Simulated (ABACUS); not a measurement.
## Band-structure run of MnSe (part 1 of 2)

- system: MnSe (Fm-3m, 2 atoms in the cell)
- method: Kohn-Sham DFT of a periodic cell, PBE, SPMS ONCV 1.0 PBE, spin-polarised (ABACUS 3.10.1)

The structure derives from a Materials Project entry. It belongs to a series of runs on one base structure; here: bands on the converged density.

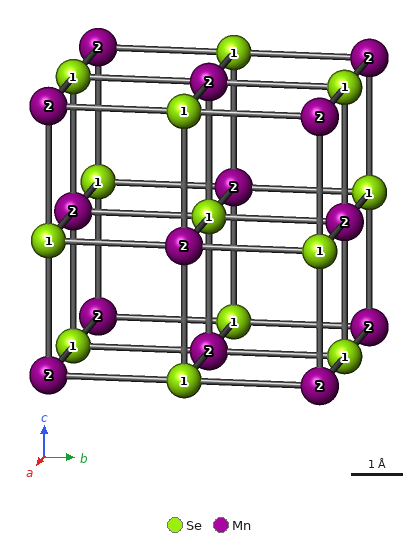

**Figure 1.** The input geometry (ball-and-stick view of the cell 4 times as large as that of the calculation, set on its symmetry axes, seen slightly off an axis; atoms are numbered from 1 in the order of the input).

The input
```
INPUT_PARAMETERS
suffix              MnSe
calculation         nscf
basis_type          lcao
pseudo_dir          ./
orbital_dir         ./
symmetry            -1
dft_functional      pbe
ecutwfc             100.0
pseudo_rcut         10
nspin               2
nbands              28
ks_solver           genelpa
smearing_method     fd
smearing_sigma      0.00367493
scf_thr             1e-07
scf_nmax            100
mixing_type         broyden
mixing_beta         0.4
init_chg            file
out_band            1
```

File STRU
```
ATOMIC_SPECIES
Se 78.9710 34_Se_16_1.9_2.1_pbe_n_v1.0.upf
Mn 54.9380 25_Mn_15_1.8_2.3_pbe_n_v1.0.upf

NUMERICAL_ORBITAL
Se_confined-atom_7au_2s2p2d.orb
Mn_confined-atom_7au_3s2p2d1f.orb

LATTICE_CONSTANT
1.8897261246

LATTICE_VECTORS
3.8668723300 0.0000000000 0.0000000000
1.9334361650 3.3488096710 0.0000000000
1.9334361650 1.1162698903 3.1572880363

ATOMIC_POSITIONS
Direct

Se
0.0
1
0.5000000000 0.5000000000 0.5000000000 1 1 1 mag 0

Mn
0.0
1
0.0000000000 0.0000000000 0.0000000000 1 1 1 mag 4
```

File KPT
```
K_POINTS
12
Line
0.00000000 0.00000000 0.00000000 10 // G
0.50000000 0.00000000 0.50000000 10 // X
0.50000000 0.25000000 0.75000000 10 // W
0.37500000 0.37500000 0.75000000 10 // K
0.00000000 0.00000000 0.00000000 10 // G
0.50000000 0.50000000 0.50000000 10 // L
0.62500000 0.25000000 0.62500000 10 // U
0.50000000 0.25000000 0.75000000 10 // W
0.50000000 0.50000000 0.50000000 10 // L
0.37500000 0.37500000 0.75000000 1 // K
0.62500000 0.25000000 0.62500000 10 // U
0.50000000 0.00000000 0.50000000 1 // X
```

Machine: 4 threads of Intel Xeon (Sapphire Rapids), 16 GiB of memory available, shared host.

Launch command:
```bash
OMP_NUM_THREADS=1 mpirun -np 4 abacus > log
```

Log
```
ABACUS v3.10.1

               Atomic-orbital Based Ab-initio Computation at UStc

 ------------------------------------------------------------------------------------

 READING GENERAL INFORMATION
                           global_out_dir = OUT.MnSe/
                           global_in_card = INPUT
                               pseudo_dir = ./
                              orbital_dir = ./
                                    DSIZE = 4
                                    GSIZE = 1

 READING UNITCELL INFORMATION
                                    ntype = 2
                  lattice constant (Bohr) = 1.88973
              lattice constant (Angstrom) = 1

 READING ATOM TYPE 1
                               atom label = Se
                      L=0, number of zeta = 2
                      L=1, number of zeta = 2
                      L=2, number of zeta = 2
             number of atom for this type = 1
               magnetization of element 1 = 0

 READING ATOM TYPE 2
                               atom label = Mn
                      L=0, number of zeta = 3
                      L=1, number of zeta = 2
                      L=2, number of zeta = 2
                      L=3, number of zeta = 1
             number of atom for this type = 1
               magnetization of element 2 = 4

                        TOTAL ATOM NUMBER = 2
DIRECT COORDINATES
    atom                   x                   y                   z     mag                  vx                  vy                  vz
taud_Se1            0.5000000000        0.5000000000        0.5000000000  0.0000        0.0000000000        0.0000000000        0.0000000000
taud_Mn1            0.0000000000        0.0000000000        0.0000000000  4.0000        0.0000000000        0.0000000000        0.0000000000

                          Volume (Bohr^3) = 275.906
                             Volume (A^3) = 40.885

 Lattice vectors: (Cartesian coordinate: in unit of a_0)
             +3.86687                  +0                  +0
             +1.93344            +3.34881                  +0
             +1.93344            +1.11627            +3.15729
 Reciprocal vectors: (Cartesian coordinate: in unit of 2 pi/a_0)
            +0.258607           -0.149307           -0.105576
                   -0           +0.298614           -0.105576
                   +0                  -0           +0.316728
 The esolver type has been set to : ksdft_lcao

                PAO radial cut off (Bohr) = 10

 Read in pseudopotential file is 34_Se_16_1.9_2.1_pbe_n_v1.0.upf
                     pseudopotential type = NC
          exchange-correlation functional = PBE
                 nonlocal core correction = 1
                        valence electrons = 16
                                     lmax = 2
                           number of zeta = 3
                     number of projectors = 6
                           L of projector = 0
                           L of projector = 0
                           L of projector = 1
                           L of projector = 1
                           L of projector = 2
                           L of projector = 2
                PAO radial cut off (Bohr) = 10

 Read in pseudopotential file is 25_Mn_15_1.8_2.3_pbe_n_v1.0.upf
                     pseudopotential type = NC
          exchange-correlation functional = PBE
                 nonlocal core correction = 1
                        valence electrons = 15
                                     lmax = 2
                           number of zeta = 4
                     number of projectors = 6
                           L of projector = 0
                           L of projector = 0
                           L of projector = 1
                           L of projector = 1
                           L of projector = 2
                           L of projector = 2
     initial pseudo atomic orbital number = 19
 The readin total magnetization is 4

 SETUP THE ELECTRONS NUMBER
            electron number of element Se = 16
      total electron number of element Se = 16
            electron number of element Mn = 15
      total electron number of element Mn = 15
            AUTOSET number of electrons:  = 31
                           occupied bands = 16
                                   NLOCAL = 44
                                   NBANDS = 28
                                   NBANDS = 28
                                   NLOCAL = 44

%%%%%%%%%%%%%%%%%%%%%%%%%%%%%%%%%%%%%%%%%%%%%%%%%%%%%%%%%%%%%%%%%%%%%%%%%%%%%%%%%%%%%%%%%%%%%%%%%%%%%%%%%%
 Warning: the number of valence electrons in pseudopotential > 6 for Se: [Ar] 3d10 4s2 4p4
 Warning: the number of valence electrons in pseudopotential > 7 for Mn: [Ar] 3d5 4s2
 Pseudopotentials with additional electrons can yield (more) accurate outcomes, but may be less efficient.
 If you're confident that your chosen pseudopotential is appropriate, you can safely ignore this warning.
%%%%%%%%%%%%%%%%%%%%%%%%%%%%%%%%%%%%%%%%%%%%%%%%%%%%%%%%%%%%%%%%%%%%%%%%%%%%%%%%%%%%%%%%%%%%%%%%%%%%%%%%%%

 SETUP THE PLANE WAVE BASIS
 energy cutoff for charge/potential (unit:Ry) = 400
            fft grid for charge/potential = [ 48, 48, 48 ]
                        fft grid division = [ 4, 4, 4 ]
        big fft grid for charge/potential = [ 12, 12, 12 ]
                                     nbxx = 432
                                     nrxx = 27648

 SETUP PLANE WAVES FOR CHARGE/POTENTIAL
                    number of plane waves = 37309
                         number of sticks = 1483

 PARALLEL PW FOR CHARGE/POTENTIAL
     PROC   COLUMNS(POT)             PW
        1            371           9328
        2            371           9328
        3            370           9325
        4            371           9328
 --------------- sum -------------------
        4           1483          37309
                            number of |g| = 354
                                  max |g| = 36.1139
                                  min |g| = 0.100316

----------- Double Check Mixing Parameters Begin ------------
mixing_type: broyden
mixing_beta: 0.4
mixing_gg0: 1
mixing_gg0_min: 0.1
mixing_beta_mag: 1.6
mixing_gg0_mag: 0
mixing_ndim: 8
----------- Double Check Mixing Parameters End ------------

 SETUP K-POINTS
                                    nspin = 2
                                   nkstot = 102
K-POINTS DIRECT COORDINATES
 KPOINTS    DIRECT_X    DIRECT_Y    DIRECT_Z  WEIGHT
       1  0.00000000  0.00000000  0.00000000  1.0000
       2  0.05000000  0.00000000  0.05000000  1.0000
       3  0.10000000  0.00000000  0.10000000  1.0000
       4  0.15000000  0.00000000  0.15000000  1.0000
       5  0.20000000  0.00000000  0.20000000  1.0000
       6  0.25000000  0.00000000  0.25000000  1.0000
       7  0.30000000  0.00000000  0.30000000  1.0000
       8  0.35000000  0.00000000  0.35000000  1.0000
       9  0.40000000  0.00000000  0.40000000  1.0000
      10  0.45000000  0.00000000  0.45000000  1.0000
      11  0.50000000  0.00000000  0.50000000  1.0000
      12  0.50000000  0.02500000  0.52500000  1.0000
      13  0.50000000  0.05000000  0.55000000  1.0000
      14  0.50000000  0.07500000  0.57500000  1.0000
      15  0.50000000  0.10000000  0.60000000  1.0000
      16  0.50000000  0.12500000  0.62500000  1.0000
      17  0.50000000  0.15000000  0.65000000  1.0000
      18  0.50000000  0.17500000  0.67500000  1.0000
      19  0.50000000  0.20000000  0.70000000  1.0000
      20  0.50000000  0.22500000  0.72500000  1.0000
      21  0.50000000  0.25000000  0.75000000  1.0000
      22  0.48750000  0.26250000  0.75000000  1.0000
      23  0.47500000  0.27500000  0.75000000  1.0000
      24  0.46250000  0.28750000  0.75000000  1.0000
      25  0.45000000  0.30000000  0.75000000  1.0000
      26  0.43750000  0.31250000  0.75000000  1.0000
      27  0.42500000  0.32500000  0.75000000  1.0000
      28  0.41250000  0.33750000  0.75000000  1.0000
      29  0.40000000  0.35000000  0.75000000  1.0000
      30  0.38750000  0.36250000  0.75000000  1.0000
[... 72 further k points ...]

           k-point number in this process = 102
       minimum distributed K point number = 102
                             nks(nspin=2) = 204
                          nkstot(nspin=2) = 204

[... K-POINTS CARTESIAN COORDINATES: 204 rows ...]

[... K-POINTS DIRECT COORDINATES: 204 rows ...]

 SETUP PLANE WAVES FOR WAVE FUNCTIONS
     energy cutoff for wavefunc (unit:Ry) = 100
              fft grid for wave functions = [ 48, 48, 48 ]
                    number of plane waves = 5769
                         number of sticks = 421

 PARALLEL PW FOR WAVE FUNCTIONS
     PROC   COLUMNS(POT)             PW
        1            105           1442
        2            106           1445
        3            105           1441
        4            105           1441
 --------------- sum -------------------
        4            421           5769

 SET NONLOCAL PSEUDOPOTENTIAL PROJECTORS
 SET NONLOCAL PSEUDOPOTENTIAL PROJECTORS
 max number of nonlocal projetors among all species is 6

 -------------------------------------------
 NONSELF-CONSISTENT
 -------------------------------------------

 SETUP SEARCHING RADIUS FOR PROGRAM TO SEARCH ADJACENT ATOMS
                  longest orb rcut (Bohr) = 7
   longest nonlocal projector rcut (Bohr) = 2.34
                     search radius (Bohr) = 18.7
              searching radius is (Bohr)) = 18.7
         searching radius unit is (Bohr)) = 1.89
                         PeriodicBoundary = 1
                        Radius(unit:lat0) = 9.89
                                   glayer = [ 5, 5, 5 ]
                             glayer_minus = [ 4, 4, 4 ]

Find the coordinate range of the input atom(unit:lat0).
                                  min_tau = [ -30.9, -17.9, -12.6 ]
                                  max_tau = [ 34.8, 20.1, 14.2 ]
                                BoxNumber = [ 9, 9, 9 ]
```
